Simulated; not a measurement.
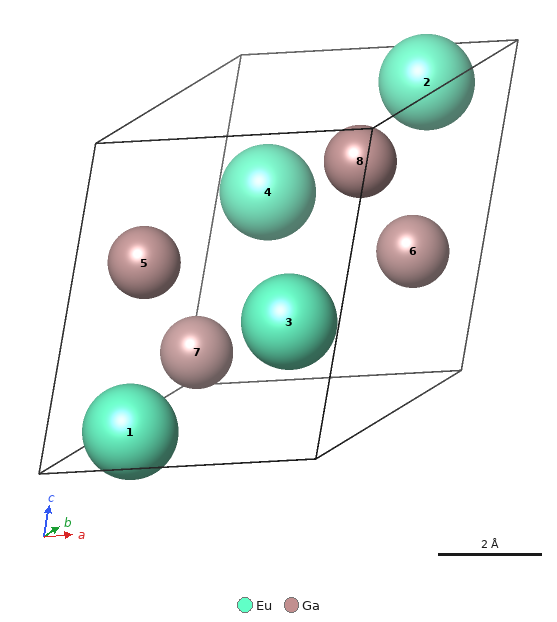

Fig. 1: The input geometry (spheres-only view of the cell of the calculation, seen slightly off an axis; atoms are numbered from 1 in the order of the input). An atom can appear more than once, as a periodic image.

# Run report: EuGa, geometry relaxation (part 1 of 3)

EuGa (P-1, 8 atoms in the cell), computed with DFT PBEsol, scalar-relativistic, plane waves, PAW, spin-polarised.

The structure derives from an entry of the Crystallography Open Database. Figures and captions count atoms from 1; the log counts them from 0 in places.

The input:
```yaml
crystal:
  lattice:
    - [5.89752871, 0.0, 0.0]
    - [0.60406025, 6.28494157, 0.0]
    - [1.25768462, 2.35078424, 6.0022856]
  atoms:
    - { symbol: Eu, position: [0.236, 0.1484, 0.0772], spin: 7.47 }
    - { symbol: Eu, position: [0.764, 0.8516, 0.9228], spin: 7.47 }
    - { symbol: Eu, position: [0.6738, 0.3014, 0.3494], spin: 7.46 }
    - { symbol: Eu, position: [0.3262, 0.6986, 0.6506], spin: 7.46 }
    - { symbol: Ga, position: [0.1354, 0.244, 0.5683] }
    - { symbol: Ga, position: [0.8646, 0.756, 0.4317] }
    - { symbol: Ga, position: [0.2098, 0.6086, 0.1951] }
    - { symbol: Ga, position: [0.7902, 0.3914, 0.8049] }
basis:
  ecutwfc: 420
kpoints:
  mp_grid: { grid: [6, 6, 6] }
hamiltonian:
  xc: pbesol
scf:
  occupations: { method: gaussian, width: 0.05 }
  lower_state_search: "off"
output:
  forces: true
  stress: true
  eigenvalues: true
  populations: true
  hubbard: { sites: [{ species: Eu, l: f }] }
  write_density: true
  write_potential: true
  elf: true
  volumetric_format: npy
magnetization:
  spin_polarized: true
relax:
  adjacent_minimum: "off"
  f_tol: 0.005
  max_steps: 80
  cell: { stress_tol: 0.05 }
```

Run on 8 threads of Arm Neoverse V1, 24 GiB of memory available, shared host.

Run as:
```bash
dft run input.yaml --threads 8 --pin off --max-ram 14336MiB --backend cpu --events-out ev --progress --plain --runs-dir out
```

The program's output:
```
Eu: projections on atomic orbitals take those of the free atom [Kr 4d10] 4f7 5s2 5p6 5d0 6s2, of charge +0.00 (hamiltonian.pseudopotentials.projection_atoms); the dataset's partial waves leave at most 1.0e-3 of an orbital's norm unspanned inside its sphere
Engine: dft, aarch64-unknown-linux-gnu
Pseudopotentials: kind: paw
Pseudopotential: Eu, paw, valence charge 17, recommended cutoff 420 eV (normal), Eu.paw
Pseudopotential: Ga, paw, valence charge 13, recommended cutoff 420 eV (normal), Ga.paw
Functional definition: PBEsol
  exchange = pbesol_x
  correlation = pbesol_c
Crystal: 8 atoms, lattice volume = 222.478 Å³
Basis set: ecut = 420 eV, 4331 PW (Γ), exchange–correlation on 80×90×90 points (8 copies of the dense FFT grid, shifted against one another)
Bands: 90, of which v1, the nominal top of the filled ones, is band 60 counted from 1 (59 counted from 0)
Symmetry: 2 space group operations
Space group: P-1 (ITA 2), of the structure as read, at distance tolerance 6.1e-5 Å
Magnetic group: BNS 2.4 (UNI 4), of the structure as read, at distance tolerance 6.1e-5 Å
k-points: 112 of 216
Non-local potential: Eu, projectors of the file, l = 0: 3, l = 1: 2, l = 2: 2, l = 3: 3
Non-local potential: Ga, projectors of the file, l = 0: 2, l = 1: 2, l = 2: 3, l = 3: 1
PAW form: soft (Blöchl's): semilocal exchange-correlation on the pseudo side does not see the compensation charge
PAW frozen core: Eu, regenerated for the run's functional, and the local potential with it (the file was generated under x = pbe(κ = 0.804, μ = 0.2195149727645171), c = pbe(β = 0.06672455060314922))
PAW frozen core: Ga, regenerated for the run's functional, and the local potential with it (the file was generated under x = pbe(κ = 0.804, μ = 0.2195149727645171), c = pbe(β = 0.06672455060314922))
PAW one-centre angular grid: Eu, 590 points (default); XC on 64 Gauss nodes
PAW one-centre angular grid: Ga, 590 points (default); XC on 64 Gauss nodes
Initial density: superposition of atomic densities (chi_scale 0.1, normalization cell)
Starting moments: Σ|m| = 29.86 μB on 4 of 8 sites
Initial wavefunctions: pseudopotential atomic-orbital guess
Functional: x = pbesol(κ = 0.804, μ = 0.12345679012345678), c = pbesol(β = 0.046)
SCF iter   1: F=—  HF=-49626.322331 eV  |F-HF|=—  |Δ(HF+E_count)|=         —  Δρ=2.60e-1 (↑2.60e-1 ↓1.96e-1)  dr2=9.64e0  dr2_m=1.06e2  M=30.652 μB ∫|m|=30.745 μB  β_m=1.00  ethr=3.10e-3  ⟨swp⟩=6.0  Hψ=73495  notcnv=0  defer=49
preconditioner: auto → Kerker (q_TF=auto, 2.462 Å⁻¹)  [metal: Δε(μ)=0.004 eV  Ē_g=12.071 eV  σ=0.050 eV  W_gap=0.04  n_scr=62 (ndim 8)  ℏωp=26.3 eV  f_vac=0.000  D(μ)=7.55/eV (n_scr^D=62)]
spin=Collinear: Kerker preconditioning applied to the charge; magnetization (m = ρ↑ − ρ↓) channel mixes plain (no charge-response kernel on spin).
SCF iter   2: F=—  HF=-49603.251673 eV  |F-HF|=—  |Δ(HF+E_count)|=    2.31e1  Δρ=3.29e-2 (↑3.29e-2 ↓1.96e-2)  dr2=1.22e0  dr2_m=1.22e0  M=28.946 μB ∫|m|=29.148 μB  β_m=1.00  ethr=3.10e-3  ⟨swp⟩=3.5  Hψ=53228  notcnv=0  defer=2049
SCF iter   3: F=—  HF=-49613.518101 eV  |F-HF|=—  |Δ(HF+E_count)|=    1.03e1  Δρ=1.01e-2 (↑1.01e-2 ↓6.64e-3)  dr2=6.59e-1  dr2_m=3.27e-2  M=28.342 μB ∫|m|=28.607 μB  β_m=0.30  ethr=1.02e-3  ⟨swp⟩=3.5  Hψ=37250  notcnv=0  defer=2167
SCF iter   4: F=—  HF=-49624.539366 eV  |F-HF|=—  |Δ(HF+E_count)|=    1.10e1  Δρ=3.80e-2 (↑3.80e-2 ↓5.80e-3)  dr2=2.82e0  dr2_m=7.97e-1  M=27.455 μB ∫|m|=27.731 μB  β_m=0.30  ethr=5.49e-4  ⟨swp⟩=4.8  Hψ=46547  notcnv=0  defer=2182
SCF iter   5: F=—  HF=-49630.004816 eV  |F-HF|=—  |Δ(HF+E_count)|=    5.47e0  Δρ=2.20e-2 (↑2.20e-2 ↓5.71e-3)  dr2=1.19e0  dr2_m=2.14e-1  M=28.536 μB ∫|m|=28.767 μB  β_m=1.00  ethr=5.49e-4  ⟨swp⟩=5.5  Hψ=48466  notcnv=0  defer=2215
SCF iter   6: F=—  HF=-49632.591710 eV  |F-HF|=—  |Δ(HF+E_count)|=    2.59e0  Δρ=1.59e-2 (↑1.59e-2 ↓4.28e-3)  dr2=7.05e-1  dr2_m=8.76e-2  M=28.354 μB ∫|m|=28.596 μB  β_m=1.00  ethr=5.49e-4  ⟨swp⟩=3.8  Hψ=45848  notcnv=0  defer=2202
SCF iter   7: F=—  HF=-49633.624312 eV  |F-HF|=—  |Δ(HF+E_count)|=    1.03e0  Δρ=5.03e-3 (↑5.03e-3 ↓2.22e-3)  dr2=2.53e-2  dr2_m=2.53e-2  M=27.907 μB ∫|m|=28.182 μB  β_m=0.30  ethr=5.49e-4  ⟨swp⟩=4.9  Hψ=41853  notcnv=0  defer=2238
SCF iter   8: F=—  HF=-49633.986126 eV  |F-HF|=—  |Δ(HF+E_count)|=   3.62e-1  Δρ=1.72e-3 (↑1.72e-3 ↓1.71e-3)  dr2=2.31e-3  dr2_m=5.42e-3  M=27.982 μB ∫|m|=28.258 μB  β_m=1.00  ethr=2.11e-5  ⟨swp⟩=2.8  Hψ=41576  notcnv=0  defer=2203
SCF iter   9: F=—  HF=-49634.195555 eV  |F-HF|=—  |Δ(HF+E_count)|=   2.09e-1  Δρ=4.82e-3 (↑4.82e-3 ↓7.11e-4)  dr2=5.42e-2  dr2_m=9.73e-3  M=28.093 μB ∫|m|=28.374 μB  β_m=1.00  ethr=1.92e-6  ⟨swp⟩=2.9  Hψ=38803  notcnv=0  defer=2197
SCF iter  10: F=—  HF=-49634.275136 eV  |F-HF|=—  |Δ(HF+E_count)|=   7.96e-2  Δρ=1.58e-3 (↑1.58e-3 ↓5.96e-4)  dr2=7.77e-3  dr2_m=9.42e-4  M=28.032 μB ∫|m|=28.320 μB  β_m=1.00  ethr=1.92e-6  ⟨swp⟩=3.2  Hψ=38938  notcnv=0  defer=2199
SCF iter  11: F=—  HF=-49634.311940 eV  |F-HF|=—  |Δ(HF+E_count)|=   3.68e-2  Δρ=3.50e-4 (↑3.50e-4 ↓2.81e-4)  dr2=8.81e-5  dr2_m=1.81e-4  M=27.997 μB ∫|m|=28.289 μB  β_m=0.30  ethr=1.92e-6  ⟨swp⟩=3.2  Hψ=38298  notcnv=0  defer=2197
Mixer restart at iter 11: flushing history
spin-set hold released at iteration 11 (site moments contracting): the magnetisation degrees of freedom join the quasi-Newton model from the next iteration; the mixer history was flushed
SCF iter  12: F=—  HF=-49634.327446 eV  |F-HF|=—  |Δ(HF+E_count)|=   1.55e-2  Δρ=2.78e-4 (↑2.35e-4 ↓2.78e-4)  dr2=1.51e-4  dr2_m=1.07e-4  M=28.000 μB ∫|m|=28.292 μB  β_m=0.65  ethr=7.34e-8  ⟨swp⟩=2.0  Hψ=36236  notcnv=0  defer=2191
SCF iter  13: F=—  HF=-49634.348151 eV  |F-HF|=—  |Δ(HF+E_count)|=   2.07e-2  Δρ=5.83e-3 (↑5.83e-3 ↓2.16e-4)  dr2=7.99e-2  dr2_m=1.77e-2  M=27.932 μB ∫|m|=28.229 μB  β_m=0.38  ethr=7.34e-8  ⟨swp⟩=5.5  Hψ=57807  notcnv=0  defer=2239  recentre
SCF iter  14: F=—  HF=-49634.343374 eV  |F-HF|=—  |Δ(HF+E_count)|=   4.78e-3  Δρ=4.75e-4 (↑4.75e-4 ↓1.66e-4)  dr2=2.07e-4  dr2_m=2.04e-4  M=27.989 μB ∫|m|=28.283 μB  β_m=0.69  ethr=7.34e-8  ⟨swp⟩=4.9  Hψ=47428  notcnv=0  defer=2236
SCF iter  15: F=—  HF=-49634.343506 eV  |F-HF|=—  |Δ(HF+E_count)|=   1.32e-4  Δρ=7.01e-4 (↑7.01e-4 ↓7.23e-5)  dr2=1.24e-3  dr2_m=2.32e-4  M=28.005 μB ∫|m|=28.299 μB  β_m=0.50  ethr=7.34e-8  ⟨swp⟩=2.1  Hψ=39613  notcnv=0  defer=2195  recentre
SCF iter  16: F=—  HF=-49634.343419 eV  |F-HF|=—  |Δ(HF+E_count)|=   8.74e-5  Δρ=3.86e-4 (↑3.86e-4 ↓5.13e-5)  dr2=2.45e-4  dr2_m=9.32e-5  M=27.988 μB ∫|m|=28.283 μB  β_m=0.50  ethr=7.34e-8  ⟨swp⟩=2.6  Hψ=36833  notcnv=0  defer=2194
SCF iter  17: F=—  HF=-49634.343399 eV  |F-HF|=—  |Δ(HF+E_count)|=   2.01e-5  Δρ=8.95e-6 (↑7.92e-6 ↓8.95e-6)  dr2=2.72e-7  dr2_m=9.47e-8  M=27.996 μB ∫|m|=28.290 μB  β_m=0.75  ethr=7.34e-8  ⟨swp⟩=2.1  Hψ=24661  notcnv=0  defer=2194
SCF iter  18: F=—  HF=-49634.343395 eV  |F-HF|=—  |Δ(HF+E_count)|=   3.70e-6  Δρ=1.78e-5 (↑1.78e-5 ↓4.23e-6)  dr2=6.70e-7  dr2_m=1.62e-7  M=27.996 μB ∫|m|=28.291 μB  β_m=0.75  ethr=8.33e-11  ⟨swp⟩=20.0  Hψ=181310  notcnv=0
iter 19 did not close the SCF: its close was put off until two iterations running show no level that it waits for move by more than its bar (scf_convergence_deferred on its scf_iter line)
SCF iter  19: F=-49634.343395 eV  HF=-49634.343395 eV  |F-HF|=3.98e-8  |Δ(HF+E_count)|=   6.48e-8  Δρ=3.77e-6 (↑3.77e-6 ↓2.19e-6)  dr2=5.57e-8  dr2_m=9.93e-9  M=27.996 μB ∫|m|=28.291 μB  β_m=0.82  ethr=8.33e-11  ⟨swp⟩=8.3  Hψ=132426  notcnv=0
SCF iter  20: F=-49634.343395 eV  HF=-49634.343395 eV  |F-HF|=2.05e-9  |Δ(HF+E_count)|=   1.54e-8  Δρ=1.16e-6 (↑1.16e-6 ↓6.61e-7)  dr2=4.79e-9  dr2_m=6.54e-10  M=27.996 μB ∫|m|=28.291 μB  ethr=4.64e-11  ⟨swp⟩=6.5  Hψ=123326  notcnv=0
SCF 1 converged in 20 iterations: F = -49634.343395 eV  dr2 = 4.79e-9
  greatest PAW one-centre occupation: 1.001 electrons in one spin orbital (limit 2), on the Eu atom at site 1 (counted from 0), in its partial waves of l = 0
relax step   1: F+E_penalty+E_count = -49634.34339537 eV  Δ(F+E_penalty+E_count) = +0.000e0 eV  max|allowed force component| = 1.332e-1 eV/Å  Δτ_max = 0.0000 Å  P = -4.018 GPa  Ω = 222.478 Å³  (20 SCF iters, dr2 threshold 1.00e-7 eV, accepted)
Crystal: 8 atoms, lattice volume = 198.413 Å³
Basis set: ecut = 420 eV, 3899 PW (Γ), exchange–correlation on 80×90×90 points (8 copies of the dense FFT grid, shifted against one another)
Initial density: handed on by an earlier stage of this run
Starting moments: Σ|m| = 29.86 μB on 4 of 8 sites; this step starts from the density that it was given
Initial wavefunctions: those handed on with the density
iter 1 solved again at ethr=2.88e-4 eV; its pass at ethr=3.10e-3 eV (dr2=3.46e-1 eV) is discarded
SCF iter   1: F=—  HF=-49633.782542 eV  |F-HF|=—  |Δ(HF+E_count)|=         —  Δρ=3.05e-2 (↑3.05e-2 ↓2.92e-2)  dr2=3.59e-1  dr2_m=1.52e0  M=27.889 μB ∫|m|=28.144 μB  β_m=0.30  ethr=2.88e-4  ⟨swp⟩=2.7  Hψ=95671  notcnv=0  defer=4
preconditioner: auto → Kerker (q_TF=auto, 2.509 Å⁻¹)  [metal: Δε(μ)=0.002 eV  Ē_g=13.209 eV  σ=0.050 eV  W_gap=0.03  n_scr=54 (ndim 8)  ℏωp=27.9 eV  f_vac=0.000  D(μ)=7.07/eV (n_scr^D=60)]
spin=Collinear: Kerker preconditioning applied to the charge; magnetization (m = ρ↑ − ρ↓) channel mixes plain (no charge-response kernel on spin).
SCF iter   2: F=—  HF=-49634.239797 eV  |F-HF|=—  |Δ(HF+E_count)|=   4.57e-1  Δρ=2.97e-2 (↑2.97e-2 ↓2.11e-2)  dr2=2.81e-1  dr2_m=1.15e0  M=28.257 μB ∫|m|=28.502 μB  β_m=0.42  ethr=2.88e-4  ⟨swp⟩=2.9  Hψ=39026  notcnv=0  defer=29
SCF iter   3: F=—  HF=-49634.544170 eV  |F-HF|=—  |Δ(HF+E_count)|=   3.04e-1  Δρ=1.79e-2 (↑1.79e-2 ↓1.37e-2)  dr2=5.53e-1  dr2_m=3.11e-1  M=27.720 μB ∫|m|=27.989 μB  β_m=0.45  ethr=2.34e-4  ⟨swp⟩=2.8  Hψ=39808  notcnv=0  defer=1065
SCF iter   4: F=—  HF=-49634.750454 eV  |F-HF|=—  |Δ(HF+E_count)|=   2.06e-1  Δρ=2.08e-2 (↑2.08e-2 ↓1.41e-3)  dr2=9.79e-1  dr2_m=1.98e-1  M=27.840 μB ∫|m|=28.121 μB  β_m=0.28  ethr=2.34e-4  ⟨swp⟩=2.9  Hψ=42624  notcnv=0  defer=1075
SCF iter   5: F=—  HF=-49634.699624 eV  |F-HF|=—  |Δ(HF+E_count)|=   5.08e-2  Δρ=2.96e-3 (↑2.96e-3 ↓1.04e-3)  dr2=1.37e-2  dr2_m=5.61e-3  M=27.933 μB ∫|m|=28.221 μB  β_m=0.51  ethr=2.34e-4  ⟨swp⟩=2.8  Hψ=30817  notcnv=0  defer=1087
SCF iter   6: F=—  HF=-49634.699017 eV  |F-HF|=—  |Δ(HF+E_count)|=   6.07e-4  Δρ=8.84e-4 (↑8.84e-4 ↓4.17e-4)  dr2=2.21e-3  dr2_m=4.23e-4  M=27.860 μB ∫|m|=28.152 μB  β_m=0.65  ethr=1.14e-5  ⟨swp⟩=2.5  Hψ=31705  notcnv=0  defer=1107
SCF iter   7: F=—  HF=-49634.699069 eV  |F-HF|=—  |Δ(HF+E_count)|=   5.25e-5  Δρ=5.11e-4 (↑5.11e-4 ↓1.20e-4)  dr2=6.45e-4  dr2_m=1.22e-4  M=27.854 μB ∫|m|=28.147 μB  β_m=0.83  ethr=1.84e-6  ⟨swp⟩=2.3  Hψ=31755  notcnv=0  defer=1107
SCF iter   8: F=—  HF=-49634.698881 eV  |F-HF|=—  |Δ(HF+E_count)|=   1.88e-4  Δρ=1.87e-4 (↑1.87e-4 ↓4.43e-5)  dr2=8.18e-5  dr2_m=1.46e-5  M=27.853 μB ∫|m|=28.145 μB  β_m=0.74  ethr=5.38e-7  ⟨swp⟩=2.4  Hψ=26127  notcnv=0  defer=1107
SCF iter   9: F=—  HF=-49634.698869 eV  |F-HF|=—  |Δ(HF+E_count)|=   1.23e-5  Δρ=1.62e-4 (↑1.62e-4 ↓1.84e-5)  dr2=5.33e-5  dr2_m=1.19e-5  M=27.851 μB ∫|m|=28.143 μB  β_m=0.87  ethr=6.82e-8  ⟨swp⟩=2.0  Hψ=23974  notcnv=0  defer=1107
SCF iter  10: F=—  HF=-49634.698865 eV  |F-HF|=—  |Δ(HF+E_count)|=   3.46e-6  Δρ=4.66e-5 (↑4.66e-5 ↓9.82e-6)  dr2=5.49e-6  dr2_m=9.46e-7  M=27.849 μB ∫|m|=28.141 μB  β_m=0.80  ethr=4.45e-8  ⟨swp⟩=1.6  Hψ=26364  notcnv=0  defer=1107
SCF iter  11: F=—  HF=-49634.698865 eV  |F-HF|=—  |Δ(HF+E_count)|=   1.45e-7  Δρ=3.47e-5 (↑3.47e-5 ↓6.63e-6)  dr2=2.33e-6  dr2_m=5.37e-7  M=27.849 μB ∫|m|=28.141 μB  β_m=0.70  ethr=4.57e-9  ⟨swp⟩=2.0  Hψ=23533  notcnv=0  defer=1107
SCF iter  12: F=—  HF=-49634.698865 eV  |F-HF|=—  |Δ(HF+E_count)|=   2.08e-7  Δρ=2.31e-5 (↑2.31e-5 ↓2.90e-6)  dr2=1.01e-6  dr2_m=2.35e-7  M=27.849 μB ∫|m|=28.141 μB  β_m=0.79  ethr=1.94e-9  ⟨swp⟩=2.0  Hψ=23533  notcnv=0  defer=1107
SCF iter  13: F=-49634.698865 eV  HF=-49634.698865 eV  |F-HF|=6.16e-8  |Δ(HF+E_count)|=   6.87e-8  Δρ=5.11e-6 (↑5.11e-6 ↓1.21e-6)  dr2=6.22e-8  dr2_m=1.18e-8  M=27.850 μB ∫|m|=28.141 μB  ethr=6.67e-10  ⟨swp⟩=14.2  Hψ=152155  notcnv=0
SCF 2 converged in 13 iterations: F = -49634.698865 eV  dr2 = 6.22e-8
relax step   2: F+E_penalty+E_count = -49634.69886476 eV  Δ(F+E_penalty+E_count) = -3.555e-1 eV  max|allowed force component| = 8.913e-2 eV/Å  Δτ_max = 0.0692 Å  P = -0.069 GPa  Ω = 198.413 Å³  energy of the carried Pulay correction = +9.824e-3 eV  (13 SCF iters, dr2 threshold 8.00e-7 eV, accepted)
[... from here on the SCF iterations and repeated set-up lines of each step are left out, up to the last step ...]
SCF 3 converged in 11 iterations: F = -49634.716314 eV  dr2 = 2.95e-7
relax step   3: F+E_penalty+E_count = -49634.71631415 eV  Δ(F+E_penalty+E_count) = -1.745e-2 eV  max|allowed force component| = 4.710e-2 eV/Å  Δτ_max = 0.0507 Å  P = -0.012 GPa  Ω = 197.544 Å³  energy of the carried Pulay correction = +1.020e-2 eV  (11 SCF iters, dr2 threshold 4.96e-7 eV, accepted)
SCF 4 converged in 11 iterations: F = -49634.726531 eV  dr2 = 5.54e-8
relax step   4: F+E_penalty+E_count = -49634.72653079 eV  Δ(F+E_penalty+E_count) = -1.022e-2 eV  max|allowed force component| = 4.218e-2 eV/Å  Δτ_max = 0.0459 Å  P = +0.017 GPa  Ω = 196.685 Å³  energy of the carried Pulay correction = +1.057e-2 eV  (11 SCF iters, dr2 threshold 1.39e-7 eV, accepted)
SCF 5 converged in 16 iterations: F = -49634.757665 eV  dr2 = 4.20e-8
relax step   5: F+E_penalty+E_count = -49634.75766519 eV  Δ(F+E_penalty+E_count) = -3.113e-2 eV  max|allowed force component| = 7.216e-2 eV/Å  Δτ_max = 0.2000 Å  P = +0.207 GPa  Ω = 193.526 Å³  energy of the carried Pulay correction = +1.196e-2 eV  (16 SCF iters, dr2 threshold 1.11e-7 eV, accepted)
SCF 6 converged in 18 iterations: F = -49634.765987 eV  dr2 = 4.27e-9
relax step   6: F+E_penalty+E_count = -49634.76598699 eV  Δ(F+E_penalty+E_count) = -8.322e-3 eV  max|allowed force component| = 6.622e-2 eV/Å  Δτ_max = 0.1950 Å  P = +0.172 GPa  Ω = 191.681 Å³  energy of the carried Pulay correction = +1.278e-2 eV  (18 SCF iters, dr2 threshold 4.61e-7 eV, accepted)
SCF 7 converged in 12 iterations: F = -49634.771921 eV  dr2 = 8.56e-8
relax step   7: F+E_penalty+E_count = -49634.77192140 eV  Δ(F+E_penalty+E_count) = -5.934e-3 eV  max|allowed force component| = 3.477e-2 eV/Å  Δτ_max = 0.0632 Å  P = +0.002 GPa  Ω = 192.945 Å³  energy of the carried Pulay correction = +1.221e-2 eV  (12 SCF iters, dr2 threshold 5.60e-7 eV, accepted)
SCF 8 converged in 10 iterations: F = -49634.773342 eV  dr2 = 4.71e-8
```

Cost: the PBEsol cell relaxation behind this (8 atoms in its input) took 15 min of wall time on 8 threads of Arm Neoverse V1. The machine was shared, and the program was a development build.
